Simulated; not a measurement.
# NiPt: further runs on a relaxed guess, part 2 of 2

Aim: for this structure of NiPt, compute bands, density of states and charges, tighten the relaxation and test it by its phonons.

DFT PBE, scalar-relativistic, plane waves, PAW. Earlier steps stand in the parts before.

## 4. Changing settings: occupations.method tetrahedron, preconditioner none, width left out

input.yaml

```yaml
crystal:
  lattice:
    - [2.7192075723, 0.0, 0.0]
    - [0.0, 2.7192075723, 0.0]
    - [0.0, 0.0, 3.6307244735]
  atoms:
    - { symbol: Ni, position: [0.5, 0.5, 0.5], spin: 0.85 }
    - { symbol: Pt, position: [0.0, 0.0, 0.0], spin: 0.39 }
basis:
  ecutwfc: 420
kpoints:
  mp_grid: { grid: [20, 20, 16] }
hamiltonian:
  xc: pbe
scf:
  occupations: { method: tetrahedron }
  mixing: { preconditioner: none }
output:
  forces: true
  eigenvalues: true
  stress: true
magnetization:
  spin_polarized: true
```

The run is started by

```sh
> dft run input.yaml --threads 1 --pin off --max-ram 2560MiB --backend cpu --events-out ev --progress --plain --runs-dir out
```

Output:

```text
Warning: output.forces, output.stress, relax.cell or npt_langevin: where a Kohn–Sham band that disperses or a degenerate level is filled in part under the method tetrahedron, the forces or the stress that this run publishes need not agree with its energy (scf.occupations.method in the input reference, under Limitations); prefer a smearing scheme for the forces or the stress
Warning: RAYON_NUM_THREADS=1 ignored (pool sized by the plan → 1); use --threads N
Engine: dft, x86_64-unknown-linux-gnu
Pseudopotentials: kind: paw
Pseudopotential: Ni, paw, valence charge 18, recommended cutoff 420 eV (normal), Ni.paw
Pseudopotential: Pt, paw, valence charge 18, recommended cutoff 420 eV (normal), Pt.paw
Functional definition: PBE
  parameter kappa = 0.804
  parameter beta = 0.06672455060314922
  exchange = pbe_x(kappa = kappa, mu = beta*pi^2/3)
  correlation = pbe_c(beta = beta)
Crystal: 2 atoms, lattice volume = 26.846 Å³
Basis set: ecut = 420 eV, 537 PW (Γ), exchange–correlation on 40×40×50 points (8 copies of the dense FFT grid, shifted against one another)
Bands: 23, of which v1, the nominal top of the filled ones, is band 18 counted from 1 (17 counted from 0)
Symmetry: 16 space group operations
Space group: P4/mmm (ITA 123), of the structure as read, at distance tolerance 3.0e-5 Å
Magnetic group: BNS 123.339 (UNI 999), of the structure as read, at distance tolerance 3.0e-5 Å
k-points: 594 of 6400
Non-local potential: Ni, projectors of the file, l = 0: 3, l = 1: 2, l = 2: 3, l = 3: 1
Non-local potential: Pt, projectors of the file, l = 0: 3, l = 1: 2, l = 2: 2, l = 3: 1
PAW form: soft (Blöchl's): semilocal exchange-correlation on the pseudo side does not see the compensation charge
PAW one-centre angular grid: Ni, 590 points (default); XC on 64 Gauss nodes
PAW one-centre angular grid: Pt, 590 points (default); XC on 64 Gauss nodes
Initial density: superposition of atomic densities (chi_scale 0.1, normalization cell)
Starting moments: Σ|m| = 1.24 μB on 2 of 2 sites
Initial wavefunctions: pseudopotential atomic-orbital guess
Functional: x = pbe(κ = 0.804, μ = 0.2195149727645171), c = pbe(β = 0.06672455060314922)
SCF iter   1: F=—  HF=-18365.893704 eV  |F-HF|=—  |Δ(HF+E_count)|=         —  Δρ=1.96e-1 (↑1.05e-1 ↓1.96e-1)  dr2=2.70e1  dr2_m=8.22e-1  M=0.533 μB ∫|m|=0.554 μB  β_m=0.30  ethr=3.10e-3  ⟨swp⟩=5.0  Hψ=106272  notcnv=0
SCF iter   2: F=—  HF=-18373.469016 eV  |F-HF|=—  |Δ(HF+E_count)|=    7.58e0  Δρ=3.76e-1 (↑2.74e-1 ↓3.76e-1)  dr2=9.94e1  dr2_m=6.69e-1  M=1.226 μB ∫|m|=1.247 μB  β_m=0.30  ethr=3.10e-3  ⟨swp⟩=4.0  Hψ=72296  notcnv=0  defer=600
SCF iter   3: F=—  HF=-18362.929712 eV  |F-HF|=—  |Δ(HF+E_count)|=    1.05e1  Δρ=3.10e-2 (↑1.73e-2 ↓3.10e-2)  dr2=2.90e-1  dr2_m=1.86e-2  M=0.942 μB ∫|m|=0.982 μB  β_m=0.30  ethr=3.10e-3  ⟨swp⟩=3.8  Hψ=71098  notcnv=0  defer=678
SCF iter   4: F=—  HF=-18362.915389 eV  |F-HF|=—  |Δ(HF+E_count)|=   1.43e-2  Δρ=1.35e-2 (↑9.31e-3 ↓1.35e-2)  dr2=2.48e-2  dr2_m=6.59e-3  M=0.997 μB ∫|m|=1.047 μB  β_m=0.30  ethr=8.05e-4  ⟨swp⟩=2.1  Hψ=41690  notcnv=0  defer=666
SCF iter   5: F=—  HF=-18362.923538 eV  |F-HF|=—  |Δ(HF+E_count)|=   8.15e-3  Δρ=1.22e-2 (↑6.37e-3 ↓1.22e-2)  dr2=8.45e-2  dr2_m=4.99e-3  M=0.965 μB ∫|m|=1.025 μB  β_m=0.30  ethr=6.90e-5  ⟨swp⟩=2.5  Hψ=56992  notcnv=0  defer=668
SCF iter   6: F=—  HF=-18362.921676 eV  |F-HF|=—  |Δ(HF+E_count)|=   1.86e-3  Δρ=9.20e-3 (↑4.31e-3 ↓9.20e-3)  dr2=1.79e-2  dr2_m=9.05e-3  M=1.023 μB ∫|m|=1.090 μB  β_m=1.00  ethr=6.90e-5  ⟨swp⟩=2.4  Hψ=42110  notcnv=0  defer=668
SCF iter   7: F=—  HF=-18362.920284 eV  |F-HF|=—  |Δ(HF+E_count)|=   1.39e-3  Δρ=4.06e-3 (↑8.34e-4 ↓4.06e-3)  dr2=3.64e-3  dr2_m=1.06e-3  M=1.011 μB ∫|m|=1.097 μB  β_m=0.30  ethr=4.98e-5  ⟨swp⟩=2.1  Hψ=35073  notcnv=0  defer=669
SCF iter   8: F=—  HF=-18362.922163 eV  |F-HF|=—  |Δ(HF+E_count)|=   1.88e-3  Δρ=1.42e-3 (↑1.15e-3 ↓1.42e-3)  dr2=5.49e-4  dr2_m=2.96e-4  M=1.025 μB ∫|m|=1.114 μB  β_m=0.30  ethr=1.01e-5  ⟨swp⟩=2.0  Hψ=34844  notcnv=0  defer=670
SCF iter   9: F=—  HF=-18362.923125 eV  |F-HF|=—  |Δ(HF+E_count)|=   9.61e-4  Δρ=1.14e-3 (↑9.72e-4 ↓1.14e-3)  dr2=5.95e-5  dr2_m=2.62e-4  M=1.029 μB ∫|m|=1.119 μB  β_m=1.00  ethr=1.52e-6  ⟨swp⟩=2.0  Hψ=33298  notcnv=0  defer=671
SCF iter  10: F=—  HF=-18362.923502 eV  |F-HF|=—  |Δ(HF+E_count)|=   3.77e-4  Δρ=4.61e-4 (↑4.10e-4 ↓4.61e-4)  dr2=1.45e-6  dr2_m=4.50e-5  M=1.033 μB ∫|m|=1.128 μB  β_m=1.00  ethr=1.65e-7  ⟨swp⟩=2.4  Hψ=45237  notcnv=0  defer=672
SCF iter  11: F=—  HF=-18362.923870 eV  |F-HF|=—  |Δ(HF+E_count)|=   3.68e-4  Δρ=4.37e-4 (↑3.46e-4 ↓4.37e-4)  dr2=3.55e-6  dr2_m=3.72e-5  M=1.037 μB ∫|m|=1.134 μB  β_m=0.30  ethr=4.02e-9  ⟨swp⟩=3.0  Hψ=59106  notcnv=0  defer=676
Mixer restart at iter 11: flushing history
spin-set hold released at iteration 11 (site moments contracting): the magnetisation degrees of freedom join the quasi-Newton model from the next iteration; the mixer history was flushed
SCF iter  12: F=—  HF=-18362.924170 eV  |F-HF|=—  |Δ(HF+E_count)|=   3.00e-4  Δρ=5.25e-4 (↑5.25e-4 ↓4.33e-4)  dr2=4.50e-6  dr2_m=5.54e-5  M=1.039 μB ∫|m|=1.137 μB  β_m=0.56  ethr=4.02e-9  ⟨swp⟩=3.0  Hψ=57905  notcnv=0  defer=676
SCF iter  13: F=—  HF=-18362.925433 eV  |F-HF|=—  |Δ(HF+E_count)|=   1.26e-3  Δρ=4.87e-3 (↑1.09e-3 ↓4.87e-3)  dr2=8.24e-3  dr2_m=1.05e-3  M=1.059 μB ∫|m|=1.159 μB  β_m=0.14  ethr=4.02e-9  ⟨swp⟩=4.1  Hψ=85004  notcnv=0  defer=676  recentre
SCF iter  14: F=—  HF=-18362.924492 eV  |F-HF|=—  |Δ(HF+E_count)|=   9.42e-4  Δρ=5.97e-4 (↑5.97e-4 ↓5.26e-4)  dr2=3.12e-6  dr2_m=7.62e-5  M=1.044 μB ∫|m|=1.143 μB  β_m=0.39  ethr=4.02e-9  ⟨swp⟩=4.1  Hψ=82461  notcnv=0  defer=678
SCF iter  15: F=—  HF=-18362.924710 eV  |F-HF|=—  |Δ(HF+E_count)|=   2.19e-4  Δρ=1.89e-4 (↑4.67e-5 ↓1.89e-4)  dr2=3.12e-6  dr2_m=2.90e-6  M=1.054 μB ∫|m|=1.156 μB  β_m=0.59  ethr=4.02e-9  ⟨swp⟩=3.2  Hψ=71419  notcnv=0  defer=678
SCF iter  16: F=—  HF=-18362.924704 eV  |F-HF|=—  |Δ(HF+E_count)|=   6.46e-6  Δρ=1.04e-4 (↑1.80e-5 ↓1.04e-4)  dr2=2.17e-6  dr2_m=7.76e-7  M=1.054 μB ∫|m|=1.156 μB  β_m=0.73  ethr=4.02e-9  ⟨swp⟩=2.1  Hψ=35319  notcnv=0  defer=678
SCF iter  17: F=—  HF=-18362.924704 eV  |F-HF|=—  |Δ(HF+E_count)|=   1.80e-7  Δρ=3.26e-5 (↑6.25e-6 ↓3.26e-5)  dr2=1.40e-7  dr2_m=7.23e-8  M=1.054 μB ∫|m|=1.156 μB  β_m=0.84  ethr=4.02e-9  ⟨swp⟩=2.0  Hψ=33328  notcnv=0  defer=678
SCF iter  18: F=—  HF=-18362.924705 eV  |F-HF|=—  |Δ(HF+E_count)|=   5.78e-7  Δρ=1.08e-5 (↑9.05e-6 ↓1.08e-5)  dr2=1.02e-7  dr2_m=7.36e-9  M=1.054 μB ∫|m|=1.156 μB  β_m=0.64  ethr=2.78e-10  ⟨swp⟩=5.9  Hψ=103742  notcnv=0
iter 19 met the thresholds in force, and the SCF goes on: an eigenvalue changes by 24.92 meV, over its tolerance of 10.00 meV (output.eigenvalues, Limitations)
SCF iter  19: F=-18362.924705 eV  HF=-18362.924705 eV  |F-HF|=1.40e-9  |Δ(HF+E_count)|=   2.49e-8  Δρ=3.04e-6 (↑1.80e-6 ↓3.04e-6)  dr2=2.25e-9  dr2_m=5.59e-10  M=1.054 μB ∫|m|=1.156 μB  β_m=0.74  ethr=2.78e-10  ⟨swp⟩=4.0  Hψ=79203  notcnv=0
SCF iter  20: F=-18362.924705 eV  HF=-18362.924705 eV  |F-HF|=3.64e-12  |Δ(HF+E_count)|=   3.90e-8  Δρ=7.17e-7 (↑4.74e-7 ↓7.17e-7)  dr2=6.81e-11  dr2_m=5.60e-11  M=1.054 μB ∫|m|=1.156 μB  ethr=6.24e-12  ⟨swp⟩=1.2  Hψ=78444  notcnv=0
SCF 1 converged in 20 iterations: F = -18362.924705 eV  dr2 = 6.81e-11
this state was not tested for a lower state beside it, because cold or Methfessel-Paxton smearing, or corrected tetrahedra, fill the levels in a way that the test cannot read (fill_not_monotonic; see scf.lower_state_search)
SCF converged after 20 iterations
an eigenvalue changed by more than its tolerance at an iteration that met the thresholds in force, so the SCF went on 1 time: the last check found none over its tolerance
Magnetization: 1.0543 μB (18.5271 up, 17.4729 down)
Absolute magnetization: 1.1571 μB (∫|ρ↑−ρ↓|, with the PAW one-centre terms)
Spin contamination: 0.0132 ħ² per cell (⟨S²⟩ above its minimum at these occupations)
Per-site moments (μB) at R_I (Å): [(0.743930276116356, 1.0907942220289808), (0.35242016708407786, 1.0907942220289808)]
Free energy (F): -18362.924705 eV
Harris-Foulkes:  -18362.924705 eV  (|F-HF|=3.64e-12)
Internal energy: -18362.924703 eV  (E = F + TS)
E sigma→0 (E₀):  -18362.924705 eV
Entropy (-TS):   -0.000002 eV (-0.001 meV/atom)
Fermi energy:    20.314102 eV
--- Per-component energies (eV) ---
  E_band       = -425.103069
  E_kinetic    = 918.872616
  E_local      = -5083.062057  (includes V_loc(G=0)·N_el)
  E_nonlocal   = 837.865679
  E_hartree    = 2065.281778
  E_xc         = -346.242865
  E_vxc        = -411.729283  (∫ρ·V_xc dr)
  E_paw        = -11085.783718  (= ΣΔE_a)
  E_vpaw       = -817.613847  (= ΣTr[D̂ρ^β])
  E_aug_tail   = 0.000680  (compensation charges beyond the density's cutoff)
  E_ewald      = -5669.856816
  E_smearing   = -0.000002  (= −TS)
  E_closure    = 0.000000  (closes the sum)
  Σ components = -18362.924705   (vs F -18362.924705, Δ=0.00e0)
--- Forces (eV/Å), atoms counted from 1 ---
  atom   1  Ni     0.00000000    -0.00000000     0.00000000
  atom   2  Pt    -0.00000000     0.00000000     0.00000000
  max |Σ_I F_I| component: 6.11e-29 eV/Å
--- Stress (GPa, compression-positive) ---
       -0.146749       0.000000       0.000000
        0.000000      -0.146749       0.000000
        0.000000       0.000000      -0.387618
  P = ⅓ Tr σ = -0.2270 GPa (-2.270 kbar)
--- Band table (eV; the first three rows and the last of 1188) ---
  k-point 0 ↑: bands = ["-83.1840", "-78.2181", "-43.6538", "-43.5126", "-43.5126", "-32.4084", "-32.3346", "-32.3346", "10.7886", "14.3581", "14.4167", "17.2806", "17.2806", "18.1390", "18.7032", "19.2028", "20.0725", "20.1616", "20.1616", "23.1488", "30.6580", "32.0223", "32.0223"]
  k-point 1 ↑: bands = ["-83.1840", "-78.2181", "-43.6538", "-43.5126", "-43.5126", "-32.4089", "-32.3346", "-32.3346", "10.8397", "14.3708", "14.4364", "17.2981", "17.2981", "18.1191", "18.7137", "19.1830", "20.0604", "20.1156", "20.1156", "22.8758", "30.9955", "32.1287", "32.1287"]
  k-point 2 ↑: bands = ["-83.1840", "-78.2181", "-43.6538", "-43.5126", "-43.5126", "-32.4102", "-32.3347", "-32.3347", "10.9908", "14.4076", "14.4928", "17.3506", "17.3506", "18.0615", "18.7444", "19.1249", "19.9834", "19.9834", "20.0250", "22.1807", "31.8796", "32.4412", "32.4412"]
  k-point 593 ↓: bands = ["-82.2568", "-77.9780", "-42.7023", "-42.6779", "-42.6779", "-32.3599", "-32.3599", "-32.0918", "14.4855", "15.7128", "15.7128", "17.7206", "18.2613", "18.2613", "19.1294", "19.4299", "20.3071", "21.3462", "27.5886", "27.5994", "27.5994", "29.0253", "29.2990"]
```

Wall time 98 s (1 thread of Intel Xeon Platinum 8259CL at 2.50GHz (Skylake/Cascade Lake), shared host); peak memory 0.83 GiB.

| run | ending | energy change | pressure (GPa) | gap (eV) | abs. moment (μB) | force (eV/Å) | cycles | time |
| --- | --- | --- | --- | --- | --- | --- | --- | --- |
| step 3 | converged | 0 | 0.0 | 0.00 | 1.15 | 0.00 | - | 4.3 min |
| variant | converged | 0.0 meV/atom (σ→0) | -0.2 | 0.00 | 1.16 | 0.00 | 20 | 98 s |

Changing the smearing and mixing leaves the energy as it was (0.0 meV/atom).

## 5. Phonons at the zone centre

input.yaml

```yaml
crystal:
  lattice:
    - [2.7192075723, 0.0, 0.0]
    - [0.0, 2.7192075723, 0.0]
    - [0.0, 0.0, 3.6307244735]
  atoms:
    - { symbol: Ni, position: [0.5, 0.5, 0.5], spin: 0.83 }
    - { symbol: Pt, position: [0.0, 0.0, 0.0], spin: 0.37 }
basis:
  ecutwfc: 420
kpoints:
  mp_grid: { grid: [20, 20, 16] }
hamiltonian:
  xc: pbe
scf:
  occupations: { method: gaussian, width: 0.2 }
output:
  eigenvalues: true
  populations: true
magnetization:
  spin_polarized: true
phonons:
  method: dfpt
  eigenvectors: true
```

The run is started by

```sh
> dft run input.yaml --threads 1 --pin off --max-ram 2560MiB --backend cpu --events-out ev --progress --plain --runs-dir out
```

Output, shortened:

```text
Warning: RAYON_NUM_THREADS=1 ignored (pool sized by the plan → 1); use --threads N
zone centre: on kpoints.mp_grid the ground state, and the responses unless they are solved on pairs of k-points, stand on 1089 of the mesh's 6400 k-points, reduced under 8 symmetry operations, with k and −k counted as one. Each operation leaves every solved displacement unchanged or reverses it
[...]
Pseudopotentials: kind: paw
Pseudopotential: Ni, paw, valence charge 18, recommended cutoff 420 eV (normal), Ni.paw
Pseudopotential: Pt, paw, valence charge 18, recommended cutoff 420 eV (normal), Pt.paw
Functional definition: PBE
[...]
Crystal: 2 atoms, lattice volume = 26.846 Å³
Basis set: ecut = 420 eV, 537 PW (Γ), exchange–correlation on 40×40×50 points (8 copies of the dense FFT grid, shifted against one another)
Bands: 23, of which v1, the nominal top of the filled ones, is band 18 counted from 1 (17 counted from 0)
[...]
Free energy (F): -18362.954152 eV
[...]
E sigma→0 (E₀):  -18362.924653 eV
Entropy (-TS):   -0.058999 eV (-29.499 meV/atom)
Fermi energy:    20.319640 eV
[...]
--- Band table (eV; the first three rows and the last of 2178) ---
[... band rows left out ...]
[...]
--- Phonons (Γ-DFPT): 4 representative perturbations + reference, on 1089 of 6400 k-points (Σ response iterations 28) ---
  k mesh reduced under 8 symmetry operations, with k and −k counted as one. Each operation leaves every solved displacement unchanged or reverses it
  ASR residual: 1.417e-4 → 0.000e0 eV/Å²; symmetrization residual: 2.064e-5 eV/Å²
  ASR residual per site (eV/Å²): 1.42e-4 4.21e-5
  Γ frequencies (cm⁻¹): 0.00 0.00 0.00 171.55 171.55 231.44
  non-analytic LO–TO correction: not included (Born effective charges unavailable; polar crystals: no LO–TO splitting at Γ)
--- Löwdin populations: 2 sites ---
  site symbol       q [e]    m [muB]
     0     Ni     17.6288     0.7282
     1     Pt     18.0091     0.3594
  spilling = 0.010059 (of n_electrons = 36.000000)
```

Run time: 19 min. Hardware: 1 thread of Intel Xeon Platinum 8259CL at 2.50GHz (Skylake/Cascade Lake), shared host; peak memory 2.2 GiB.

The optical modes at Γ, the three translations left out (i: imaginary):

```csv
cm⁻¹,modes
172,2
231,1
```

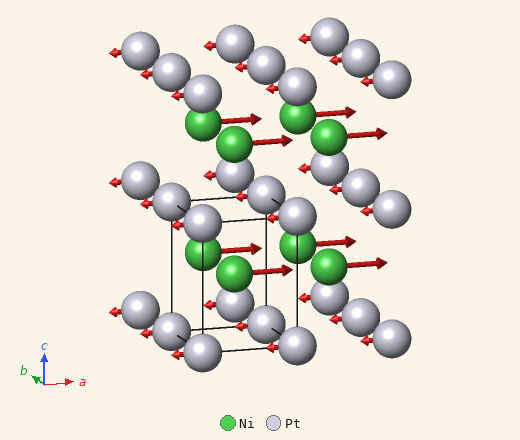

Displacements in the lowest optical mode (172 cm⁻¹), as red arrows in proportion to each atom's move. It is one member of a degenerate level, so its direction within the level is arbitrary.

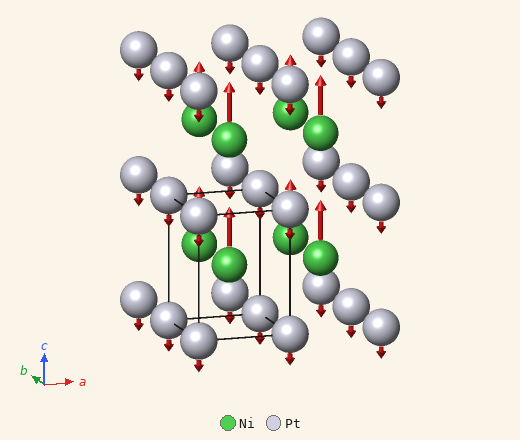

Displacements in the highest mode (231 cm⁻¹), as red arrows in proportion to each atom's move.

## 6. What came out

This closing draws on all 2 parts.

| quantity | value |
| --- | --- |
| gap | none (metal) |
| states at the Fermi level | 3.15 per eV per cell |
| Bader charges | Ni +0.37, Pt -0.37 e |
| optical modes at Γ | 172 to 231 cm⁻¹ |

What this shows: It comes out metallic. Of the projected weight within 0.25 eV of the Fermi level, the largest part is Ni 3d (64 %) and Pt 5d (32 %). Charge transfer between the atoms is small (Bader charges up to 0.4 e). All optical modes at Γ are real, so no distortion that keeps the cell lowers the energy to second order; that says nothing of other wave vectors. Spin-orbit coupling is left out, which matters for the bands of Pt. For a metal these values are sensitive to the k mesh. Other magnetic orders were not searched.
